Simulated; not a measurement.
Geometry relaxation, with input and output: GdLu$_{5}$Mg$_{6}$Au$_{6}$ (part 1 of 5)

GdLu$_{5}$Mg$_{6}$Au$_{6}$ (18 atoms in the cell), computed with DFT PBE, scalar-relativistic, plane waves, PAW, spin-polarised.

The structure derives from an entry of the Crystallography Open Database. It belongs to a series of runs on one base structure; here: 1 Gd, 5 Lu on the 6 sites of Gd, cell and atoms relaxed. Figures and captions count atoms from 1; the log counts them from 0 in places.

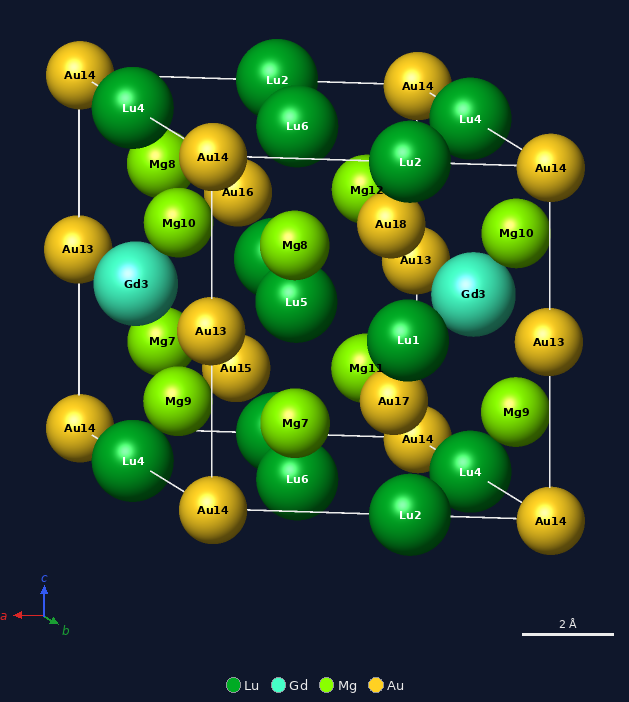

**Figure 1.** The structure as given in the input (spheres-only view of the cell of the calculation, seen at an oblique angle; atoms are numbered from 1 in the order of the input). An atom can appear more than once, as a periodic image.

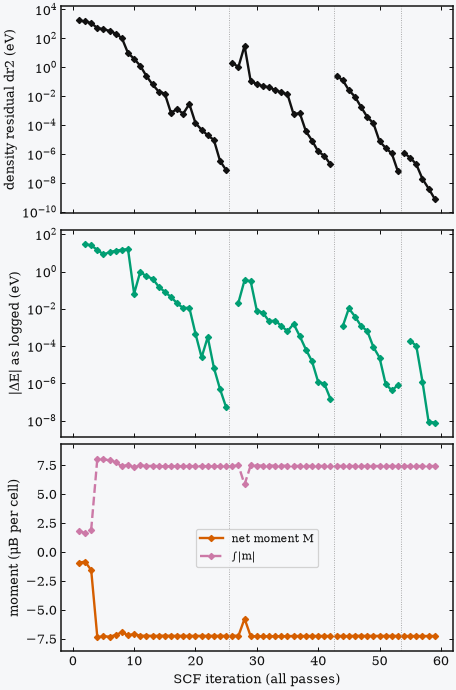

**Figure 2.** Convergence of the self-consistent field: density residual dr2, size of the energy change and magnetic moment against the SCF iteration. The dotted lines part the SCF passes of the relaxation: geometry steps, rejected trials and re-solves on a re-selected basis. The passes take 25, 17, 11 and 6 iterations. The net moment goes from −0.9 to −7.2 μB per cell.

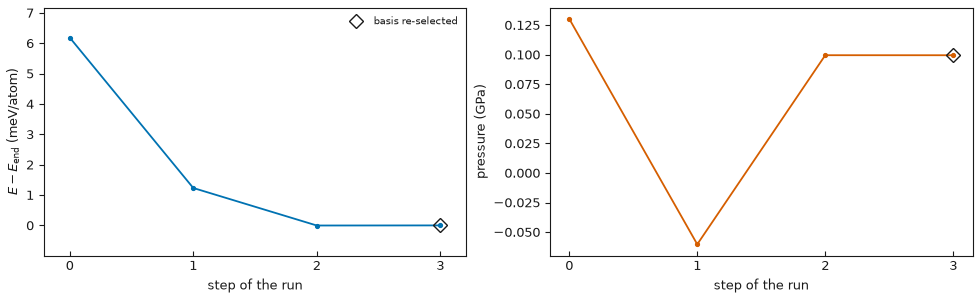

**Figure 3.** Progress of the relaxation, step by step (the first geometry is step 0 here and step 1 in the log).

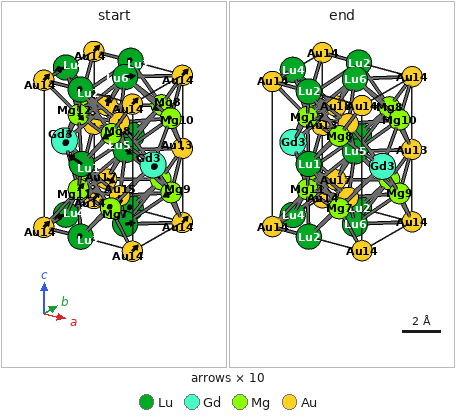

**Figure 4.** Before (left) and after (right) the relaxation, at one scale (ball-and-stick view of the cell of the calculation, seen slightly off an axis). The black arrows give the displacements (without the part carried along by the change of the cell), magnified 10 times. The atom that moves furthest relative to the cell is Lu1 (0.097 Å). By element the largest moves are Lu 0.097 Å, Mg 0.064 Å, Au 0.064 Å, Gd 0.055 Å. The drawn cell changes as follows: a 7.549 → 7.610 Å (+0.8 %), b 7.549 → 7.569 Å (+0.3 %), c 8.114 → 8.005 Å (−1.3 %), γ 120.0° → 119.9°; the volume changes by −0.1 %. Among the contacts that change: Lu1–Mg12 3.468 → 3.359 Å, Lu1–Au15 2.967 → 3.069 Å, Lu4–Au14 3.149 → 3.062 Å, Mg8–Au14 2.682 → 2.760 Å. The energy falls by 6.2 meV per atom in 2 geometry steps. The largest force component goes from 0.34 to 0.025 eV/Å. Pressure: 0.13 GPa at the start and 0.10 GPa at the end. A last SCF at the same geometry on a re-selected plane-wave basis shifts the energy by +0.0 meV per atom. (Atoms are counted from 1 in the order of the input.)

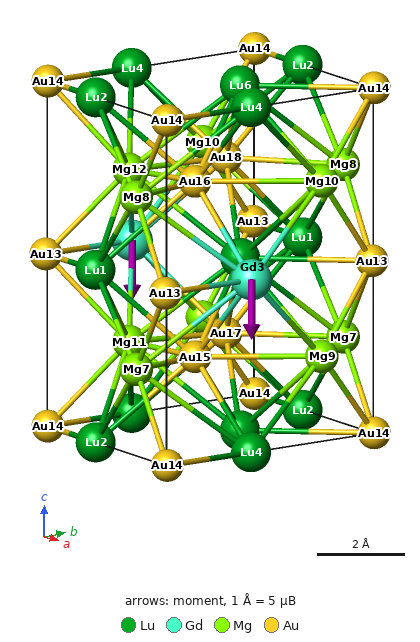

**Figure 5.** Magnetic moments of the sites as pink arrows (ball-and-stick view of the cell of the calculation, seen slightly off an axis; atoms are numbered from 1 in the order of the input); small moments hardly show. The run is collinear, so the axis drawn is arbitrary. Site moments: Gd3 (−6.99 μB). They are counted near the atoms and needn't add up to the moment of the cell.

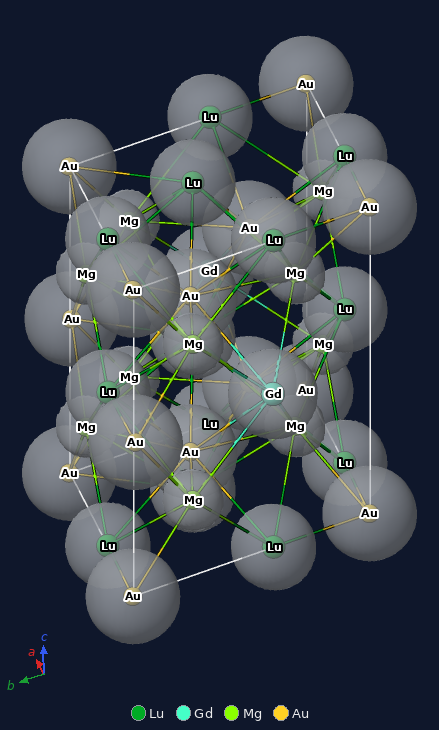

**Figure 6.** Isosurface of the valence electron density at 0.5 e/Å³ (grey), seen at an oblique angle. Sticks mark near contacts. The outline is the calculation cell. At this value the density breaks into separate islands; it holds about 85 % of the electrons treated as valence (semicore included). It is pinched off along the Mg–Au (2.75 Å), Lu–Au (3.01 Å), Gd–Au (3.09 Å) and Lu–Mg (3.25 Å) contacts. On the grid the lowest density along these lines, outside the cores, is 0.17 e/Å³ (Mg–Au, 2.75 Å), 0.21 e/Å³ (Lu–Au, 3.01 Å), 0.2 e/Å³ (Gd–Au, 3.09 Å) and 0.1 e/Å³ (Lu–Mg, 3.25 Å). The fields are those of the smooth PAW valence density.

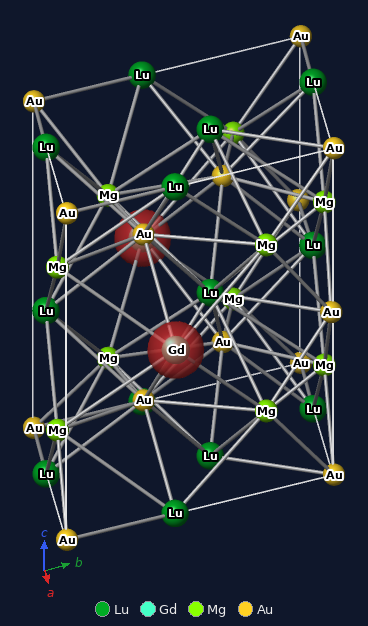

**Figure 7.** Isosurfaces of the spin density (up minus down) at +1.5 (green) and −1.5 e/Å³ (red), seen at an oblique angle. Sticks mark near contacts. The outline is the calculation cell. The spin density sits on Gd: −7.0 μB in one cell of 18 atoms. The cell of the calculation (18 atoms) carries 7.2 μB net. Only one sign reaches the isovalue.

These pictures come from the run below.

**Input**
```yaml
crystal:
  lattice:
    - [7.5489166508, -2.8e-09, 0.0]
    - [-3.7744583278, -6.5375535892, 0.0]
    - [0.0, 0.0, -8.1139349744]
  atoms:
    - { symbol: Lu, position: [0.4207800113, 0.0028121381, 0.4952573788] }
    - { symbol: Lu, position: [0.4123774903, -0.0024872141, 0.0005716061] }
    - { symbol: Gd, position: [0.9949551351, 0.4142983559, 0.5022354879], spin: -7.0 }
    - { symbol: Lu, position: [1.0065114654, 0.420747144, 0.0014606692] }
    - { symbol: Lu, position: [0.5877145237, 0.5874881655, 0.5035879255] }
    - { symbol: Lu, position: [0.5835147268, 0.5836964469, -0.0002855924] }
    - { symbol: Mg, position: [0.7526828284, -0.0027117821, 0.2494257626] }
    - { symbol: Mg, position: [0.7566799828, 0.0039772581, 0.7543948067] }
    - { symbol: Mg, position: [1.0054092166, 0.7591202774, 0.2487747186] }
    - { symbol: Mg, position: [1.0019331034, 0.7540476339, 0.7536264616] }
    - { symbol: Mg, position: [0.2472730209, 0.2471358263, 0.2465212168] }
    - { symbol: Mg, position: [0.2464742891, 0.2490416568, 0.7535743398] }
    - { symbol: Au, position: [-0.0007875337, -0.0077721051, 0.5013573044] }
    - { symbol: Au, position: [-0.0040441166, -0.0015830508, -0.0037450891] }
    - { symbol: Au, position: [0.6648091427, 0.3312978819, 0.2540455995] }
    - { symbol: Au, position: [0.6602593758, 0.3327600783, 0.7521180356] }
    - { symbol: Au, position: [0.3291102196, 0.6644271686, 0.2486157958] }
    - { symbol: Au, position: [0.3371204454, 0.6650306668, 0.748818018] }
basis:
  ecutwfc: 420
kpoints:
  mp_grid: { grid: [3, 3, 4] }
hamiltonian:
  xc: pbe
scf:
  occupations: { method: gaussian, width: 0.05 }
  lower_state_search: "off"
output:
  forces: true
  stress: true
  eigenvalues: true
  populations: true
  hubbard: { sites: [{ species: Gd, l: f }] }
  write_density: true
  write_potential: true
  elf: true
  volumetric_format: npy
magnetization:
  spin_polarized: true
relax:
  adjacent_minimum: "off"
  f_tol: 0.03
  max_steps: 45
  cell: { stress_tol: 0.2 }
```

Run as:
```bash
dft run input.yaml --threads 8 --pin off --max-ram 14336MiB --backend cpu --events-out ev --progress --plain --runs-dir out
```

**Output**
```
Lu: projections on atomic orbitals take those of the free atom [Kr 4d10] 4f14 5s2 5p6 5d1 6s2, of charge +0.00 (hamiltonian.pseudopotentials.projection_atoms); the dataset's partial waves leave at most 5.1e-5 of an orbital's norm unspanned inside its sphere
Gd: projections on atomic orbitals take those of the free atom [Kr 4d10] 4f7 5s2 5p6 5d1 6s2, of charge +0.00 (hamiltonian.pseudopotentials.projection_atoms); the dataset's partial waves leave at most 2.5e-4 of an orbital's norm unspanned inside its sphere
Engine: dft, aarch64-unknown-linux-gnu
Pseudopotentials: kind: paw
Pseudopotential: Lu, paw, valence charge 25, recommended cutoff 420 eV (normal), Lu.paw
Pseudopotential: Gd, paw, valence charge 18, recommended cutoff 420 eV (normal), Gd.paw
Pseudopotential: Mg, paw, valence charge 10, recommended cutoff 420 eV (normal), Mg.paw
Pseudopotential: Au, paw, valence charge 19, recommended cutoff 420 eV (normal), Au.paw
Functional definition: PBE
  parameter kappa = 0.804
  parameter beta = 0.06672455060314922
  exchange = pbe_x(kappa = kappa, mu = beta*pi^2/3)
  correlation = pbe_c(beta = beta)
Crystal: 18 atoms, lattice volume = 400.434 Å³
Basis set: ecut = 420 eV, 7839 PW (Γ), exchange–correlation on 108×108×120 points (8 copies of the dense FFT grid, shifted against one another)
Bands: 195, of which v1, the nominal top of the filled ones, is band 159 counted from 1 (158 counted from 0)
Symmetry: 1 space group operations
Space group: P1 (ITA 1), of the structure as read, at distance tolerance 7.4e-5 Å
Magnetic group: BNS 1.1 (UNI 1), of the structure as read, at distance tolerance 7.4e-5 Å
k-points: 19 of 36 (time reversal used)
Non-local potential: Lu, projectors of the file, l = 0: 3, l = 1: 2, l = 2: 2, l = 3: 3
Non-local potential: Gd, projectors of the file, l = 0: 3, l = 1: 2, l = 2: 2, l = 3: 3
Non-local potential: Mg, projectors of the file, l = 0: 3, l = 1: 2, l = 2: 1
Non-local potential: Au, projectors of the file, l = 0: 3, l = 1: 2, l = 2: 2, l = 3: 1
PAW form: soft (Blöchl's): semilocal exchange-correlation on the pseudo side does not see the compensation charge
PAW one-centre angular grid: Lu, 590 points (default); XC on 64 Gauss nodes
PAW one-centre angular grid: Gd, 590 points (default); XC on 64 Gauss nodes
PAW one-centre angular grid: Mg, 110 points (default); XC on 64 Gauss nodes
PAW one-centre angular grid: Au, 590 points (default); XC on 64 Gauss nodes
Initial density: superposition of atomic densities (chi_scale 0.1, normalization cell, long waves kept (reshape's long-wave potential 0.02 eV rms))
Starting moments: Σ|m| = 7 μB on 1 of 18 sites
Initial wavefunctions: pseudopotential atomic-orbital guess
Functional: x = pbe(κ = 0.804, μ = 0.2195149727645171), c = pbe(β = 0.06672455060314922)
```

Timing: the PBE cell relaxation behind this (18 atoms in its input) needed 8.4 min of wall time on 8 threads of Arm Neoverse V2, with a peak memory of 4.3 GiB. The host was shared, and the program was a development build.
